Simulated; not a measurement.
# AlCu₃: a changed input and its effect

System: AlCu₃ (P1, 8 atoms in the cell).
Method of run 1: DFT PBEsol, scalar-relativistic, plane waves, PAW, no spin polarisation.

The structure derives from a Materials Project entry. Text and figures count atoms from 1; the logs count them from 0 in places.

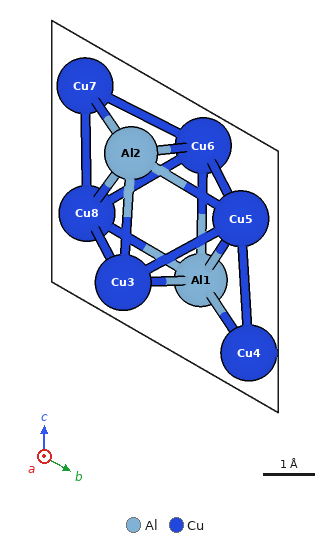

Figure 1. The input geometry (ball-and-stick view of the cell of the calculation, set on other vectors, along the a axis; atoms are numbered from 1 in the order of the input).

**Input, run 1**
```yaml
crystal:
  lattice:
    - [5.1407270496, 0.0, 0.0]
    - [-2.5703635248, 4.4520002189, 0.0]
    - [0.0, 0.0, 4.1787532214]
  atoms:
    - { symbol: Al, position: [0.6576016478, 0.3356516982, 0.23152341] }
    - { symbol: Al, position: [0.3504252525, 0.667441818, 0.747115709] }
    - { symbol: Cu, position: [0.3155173631, 0.155555728, 0.7596605145] }
    - { symbol: Cu, position: [0.8704103185, 0.1635264823, 0.7528251378] }
    - { symbol: Cu, position: [0.8346582759, 0.6589586017, 0.7614649756] }
    - { symbol: Cu, position: [0.669039893, 0.855670377, 0.2526247458] }
    - { symbol: Cu, position: [0.1468615427, 0.8233966056, 0.242422917] }
    - { symbol: Cu, position: [0.1554857065, 0.3397986892, 0.2523625903] }
basis:
  ecutwfc: 420
kpoints:
  mp_grid: { grid: [12, 12, 10] }
hamiltonian:
  xc: pbesol
scf:
  occupations: { method: gaussian, width: 0.15 }
output:
  forces: true
  stress: true
  eigenvalues: true
```

Launched with:
```bash
dft run input.yaml --threads 2 --pin off --max-ram 5120MiB --backend cpu --events-out ev --progress --plain --runs-dir out
```

Hardware: 2 threads of Intel Xeon @ 2.50GHz (Skylake/Cascade Lake), 189 GiB of memory available, shared host.

**Output, shortened to warnings, some set-up lines, iterations and results (run 1)**
```
Basis set: ecut = 420 eV, 1867 PW (Γ), exchange–correlation on 72×72×60 points (8 copies of the dense FFT grid, shifted against one another)
Symmetry: 1 space group operations
k-points: 724 of 1440 (time reversal used)
Initial density: superposition of atomic densities (neutral atoms: chi_scale 0, normalization atom), corrected by the library's trained network
[...]
SCF iter   1: F=—  HF=-40583.080518 eV  |F-HF|=—  |Δ(HF+E_count)|=         —  Δρ=1.52e-2  dr2=1.12e-1  ethr=1.77e-3  ⟨swp⟩=5.2  Hψ=188529  notcnv=0  defer=359
SCF iter   2: F=—  HF=-40583.054913 eV  |F-HF|=—  |Δ(HF+E_count)|=   2.56e-2  Δρ=1.37e-3  dr2=1.55e-3  ethr=9.32e-5  ⟨swp⟩=2.0  Hψ=87792  notcnv=0  defer=955
SCF iter   3: F=—  HF=-40583.053722 eV  |F-HF|=—  |Δ(HF+E_count)|=   1.19e-3  Δρ=1.65e-3  dr2=1.71e-3  ethr=1.29e-6  ⟨swp⟩=2.1  Hψ=87914  notcnv=0  defer=955
SCF iter   4: F=—  HF=-40583.053200 eV  |F-HF|=—  |Δ(HF+E_count)|=   5.22e-4  Δρ=5.86e-4  dr2=2.73e-4  ethr=1.29e-6  ⟨swp⟩=2.6  Hψ=74732  notcnv=0  defer=955
SCF iter   5: F=—  HF=-40583.053126 eV  |F-HF|=—  |Δ(HF+E_count)|=   7.45e-5  Δρ=1.74e-4  dr2=3.92e-5  ethr=2.28e-7  ⟨swp⟩=2.1  Hψ=71321  notcnv=0  defer=955
SCF iter   6: F=—  HF=-40583.053125 eV  |F-HF|=—  |Δ(HF+E_count)|=   6.18e-7  Δρ=1.10e-4  dr2=8.79e-6  ethr=3.27e-8  ⟨swp⟩=2.0  Hψ=74841  notcnv=0  defer=955
SCF iter   7: F=—  HF=-40583.053122 eV  |F-HF|=—  |Δ(HF+E_count)|=   2.84e-6  Δρ=1.99e-5  dr2=4.18e-7  ethr=7.33e-9  ⟨swp⟩=2.0  Hψ=76544  notcnv=0  defer=955
SCF iter   8: F=-40583.053122 eV  HF=-40583.053122 eV  |F-HF|=8.16e-9  |Δ(HF+E_count)|=   7.54e-8  Δρ=5.41e-6  dr2=2.04e-8  ethr=8.33e-11  ⟨swp⟩=8.4  Hψ=223750  notcnv=0
SCF 1 converged in 8 iterations: F = -40583.053122 eV  dr2 = 2.04e-8
SCF converged after 8 iterations
Free energy (F): -40583.053122 eV
Harris-Foulkes:  -40583.053122 eV  (|F-HF|=8.16e-9)
Internal energy: -40583.023557 eV  (E = F + TS)
E sigma→0 (E₀):  -40583.038340 eV
Entropy (-TS):   -0.029565 eV (-3.696 meV/atom)
Fermi energy:    15.452476 eV
--- Per-component energies (eV) ---
  E_band       = -2303.364291
  E_kinetic    = 1853.925774
  E_local      = -28197.726100  (includes V_loc(G=0)·N_el)
  E_nonlocal   = 2359.164847
  E_hartree    = 12563.454534
  E_xc         = -618.939506
  E_vxc        = -758.583892  (∫ρ·V_xc dr)
  E_paw        = -10658.312949  (= ΣΔE_a)
  E_vpaw       = -2687.047667  (= ΣTr[D̂ρ^β])
  E_aug_tail   = 0.001512  (compensation charges beyond the density's cutoff)
  E_ewald      = -17885.867159
  E_core_change = 1.275491  (= ΣΔE_core)
  E_smearing   = -0.029565  (= −TS)
  E_closure    = 0.000000  (closes the sum)
  Σ components = -40583.053122   (vs F -40583.053122, Δ=0.00e0)
--- Forces (eV/Å), atoms counted from 1 ---
  atom   1  Al    -0.14180540    -0.19967114     0.73688697
  atom   2  Al    -0.33752628     0.23772848     0.05446407
  atom   3  Cu     1.06833780     0.06996978    -0.48765461
  atom   4  Cu    -1.52388670     0.00095175    -0.14952874
  atom   5  Cu     0.01184679    -0.10016693    -0.66676935
  atom   6  Cu     0.15056842    -0.49068508     0.02093228
  atom   7  Cu     0.25493572     0.44882372     0.44687665
  atom   8  Cu     0.51753157     0.03304102     0.04478848
  max |Σ_I F_I| component: 8.40e-6 eV/Å
--- Stress (GPa, compression-positive) ---
        2.085199       1.919697       0.442742
        1.919697       1.727613      -0.334242
        0.442742      -0.334242       1.647516
  P = ⅓ Tr σ = 1.8201 GPa (18.201 kbar)
```

For run 2 the input was changed thus:
```diff
-    - { symbol: Al, position: [0.6576016478, 0.3356516982, 0.23152341] }
-    - { symbol: Al, position: [0.3504252525, 0.667441818, 0.747115709] }
-    - { symbol: Cu, position: [0.3155173631, 0.155555728, 0.7596605145] }
-    - { symbol: Cu, position: [0.8704103185, 0.1635264823, 0.7528251378] }
-    - { symbol: Cu, position: [0.8346582759, 0.6589586017, 0.7614649756] }
-    - { symbol: Cu, position: [0.669039893, 0.855670377, 0.2526247458] }
-    - { symbol: Cu, position: [0.1468615427, 0.8233966056, 0.242422917] }
-    - { symbol: Cu, position: [0.1554857065, 0.3397986892, 0.2523625903] }
+    - { symbol: Al, position: [0.6759133117, 0.3445848668, 0.2615088156] }
+    - { symbol: Al, position: [0.3357201997, 0.6619232998, 0.7399137878] }
+    - { symbol: Cu, position: [0.3275427081, 0.1541269705, 0.751474033] }
+    - { symbol: Cu, position: [0.8358133315, 0.1672119008, 0.7574711184] }
+    - { symbol: Cu, position: [0.8353863377, 0.6698215069, 0.7455299631] }
+    - { symbol: Cu, position: [0.6633859234, 0.8325667075, 0.2370168194] }
+    - { symbol: Cu, position: [0.1680069078, 0.8439352991, 0.2648031712] }
+    - { symbol: Cu, position: [0.1582312801, 0.3258294487, 0.2422822916] }
```

Predict how the results change.

With the same functional and potentials, run 2 lies 28.5 meV per atom lower. The pressure goes from 1.82 to 0.45 GPa. The largest force goes from 1.531 to 0.593 eV/Å. The number of SCF iterations is the same.

**Output, shortened to warnings, some set-up lines, iterations and results (run 2)**
```
Basis set: ecut = 420 eV, 1867 PW (Γ), exchange–correlation on 72×72×60 points (8 copies of the dense FFT grid, shifted against one another)
Symmetry: 1 space group operations
k-points: 724 of 1440 (time reversal used)
Initial density: superposition of atomic densities (neutral atoms: chi_scale 0, normalization atom), corrected by the library's trained network
[...]
SCF iter   1: F=—  HF=-40583.308744 eV  |F-HF|=—  |Δ(HF+E_count)|=         —  Δρ=1.54e-2  dr2=1.15e-1  ethr=1.77e-3  ⟨swp⟩=5.2  Hψ=188472  notcnv=0  defer=355
SCF iter   2: F=—  HF=-40583.282569 eV  |F-HF|=—  |Δ(HF+E_count)|=   2.62e-2  Δρ=1.37e-3  dr2=1.47e-3  ethr=9.57e-5  ⟨swp⟩=2.0  Hψ=87766  notcnv=0  defer=1040
SCF iter   3: F=—  HF=-40583.281373 eV  |F-HF|=—  |Δ(HF+E_count)|=   1.20e-3  Δρ=1.67e-3  dr2=1.70e-3  ethr=1.23e-6  ⟨swp⟩=2.1  Hψ=87854  notcnv=0  defer=1040
SCF iter   4: F=—  HF=-40583.280848 eV  |F-HF|=—  |Δ(HF+E_count)|=   5.25e-4  Δρ=5.90e-4  dr2=2.71e-4  ethr=1.23e-6  ⟨swp⟩=2.6  Hψ=72644  notcnv=0  defer=1040
SCF iter   5: F=—  HF=-40583.280775 eV  |F-HF|=—  |Δ(HF+E_count)|=   7.29e-5  Δρ=1.60e-4  dr2=3.57e-5  ethr=2.26e-7  ⟨swp⟩=2.1  Hψ=70339  notcnv=0  defer=1040
SCF iter   6: F=—  HF=-40583.280764 eV  |F-HF|=—  |Δ(HF+E_count)|=   1.13e-5  Δρ=6.82e-5  dr2=4.30e-6  ethr=2.98e-8  ⟨swp⟩=2.0  Hψ=74736  notcnv=0  defer=1040
SCF iter   7: F=—  HF=-40583.280762 eV  |F-HF|=—  |Δ(HF+E_count)|=   1.54e-6  Δρ=3.47e-5  dr2=7.90e-7  ethr=3.58e-9  ⟨swp⟩=2.0  Hψ=92205  notcnv=0  defer=1040
SCF iter   8: F=-40583.280762 eV  HF=-40583.280762 eV  |F-HF|=2.52e-9  |Δ(HF+E_count)|=   2.18e-7  Δρ=5.56e-6  dr2=1.66e-8  ethr=8.33e-11  ⟨swp⟩=7.4  Hψ=234815  notcnv=0
SCF 1 converged in 8 iterations: F = -40583.280762 eV  dr2 = 1.66e-8
SCF converged after 8 iterations
Free energy (F): -40583.280762 eV
Harris-Foulkes:  -40583.280762 eV  (|F-HF|=2.52e-9)
Internal energy: -40583.252880 eV  (E = F + TS)
E sigma→0 (E₀):  -40583.266821 eV
Entropy (-TS):   -0.027882 eV (-3.485 meV/atom)
Fermi energy:    15.441617 eV
--- Per-component energies (eV) ---
  E_band       = -2302.900363
  E_kinetic    = 1853.229713
  E_local      = -27982.300765  (includes V_loc(G=0)·N_el)
  E_nonlocal   = 2358.819748
  E_hartree    = 12456.307774
  E_xc         = -618.668274
  E_vxc        = -758.218782  (∫ρ·V_xc dr)
  E_paw        = -10658.290014  (= ΣΔE_a)
  E_vpaw       = -2687.042980  (= ΣTr[D̂ρ^β])
  E_aug_tail   = 0.001567  (compensation charges beyond the density's cutoff)
  E_ewald      = -17993.628120
  E_core_change = 1.275491  (= ΣΔE_core)
  E_smearing   = -0.027882  (= −TS)
  E_closure    = 0.000000  (closes the sum)
  Σ components = -40583.280762   (vs F -40583.280762, Δ=0.00e0)
--- Forces (eV/Å), atoms counted from 1 ---
  atom   1  Al    -0.20292404    -0.27841497    -0.31113595
  atom   2  Al    -0.09892666    -0.03453702     0.20113497
  atom   3  Cu     0.02077084     0.36129860     0.19087667
  atom   4  Cu    -0.03221779    -0.07801084    -0.28307346
  atom   5  Cu    -0.02834623    -0.01098910     0.29268646
  atom   6  Cu     0.03852212     0.06814203     0.26555427
  atom   7  Cu     0.11598631    -0.20158217    -0.54585556
  atom   8  Cu     0.18711996     0.17409009     0.18981260
  max |Σ_I F_I| component: 1.55e-5 eV/Å
--- Stress (GPa, compression-positive) ---
       -0.198161       0.294298       0.022660
        0.294298       0.844963       0.173650
        0.022660       0.173650       0.712681
  P = ⅓ Tr σ = 0.4532 GPa (4.532 kbar)
```

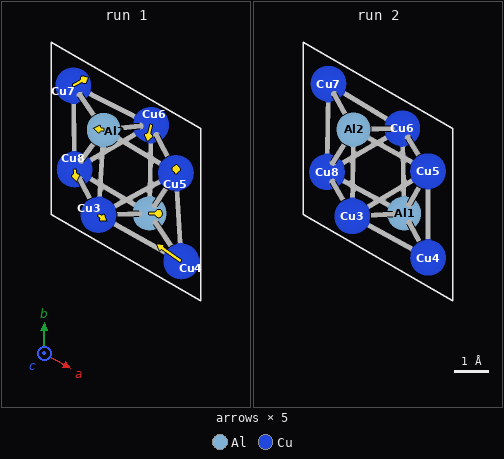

Figure 2. The two input geometries at one scale (ball-and-stick view of the cell of the calculation, along the c axis). The yellow arrows on the first give the shifts of the atoms relative to the cell, with their mean removed, magnified 5 times. The largest move is that of Cu4, 0.19 Å. By element the largest moves are Cu 0.19 Å, Al 0.15 Å. (The mean shift of all atoms is removed.) The cell doesn't change. Among the contacts that change: Cu3–Cu4 2.309 → 2.562 Å, Al1–Cu4 2.774 → 2.560 Å, Cu5–Cu7 2.444 → 2.627 Å, Al1–Cu5 2.436 → 2.597 Å.

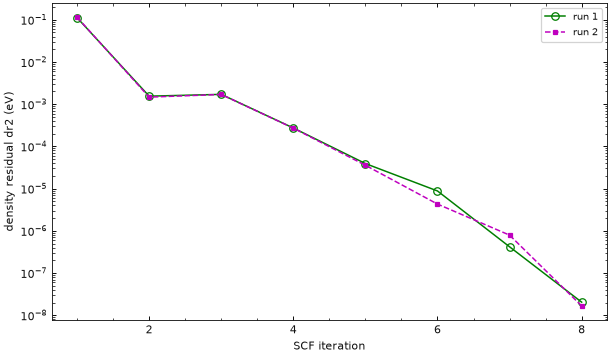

Figure 3. Convergence of the two runs: density residual dr2 against the SCF iteration. Run 1 takes 8 iterations in all, and run 2 takes 8.

**The two runs side by side**

| quantity | run 1 | run 2 |
| --- | --- | --- |
| outcome | converged | converged |
| free energy per atom (eV) | −5072.8816 | −5072.9101 |
| energy per atom, smearing taken to zero (eV) | −5072.8798 | −5072.9084 |
| gap on the mesh (eV) | 0.00 | 0.00 |
| pressure (GPa) | 1.82 | 0.45 |
| largest force (eV/Å) | 1.531 | 0.593 |
| SCF iterations | 8 | 8 |
| irreducible k-points | 724 | 724 |
| plane waves at Γ | 1867 | 1867 |
| wall time (shared host) | 6.9 min | 7.4 min |
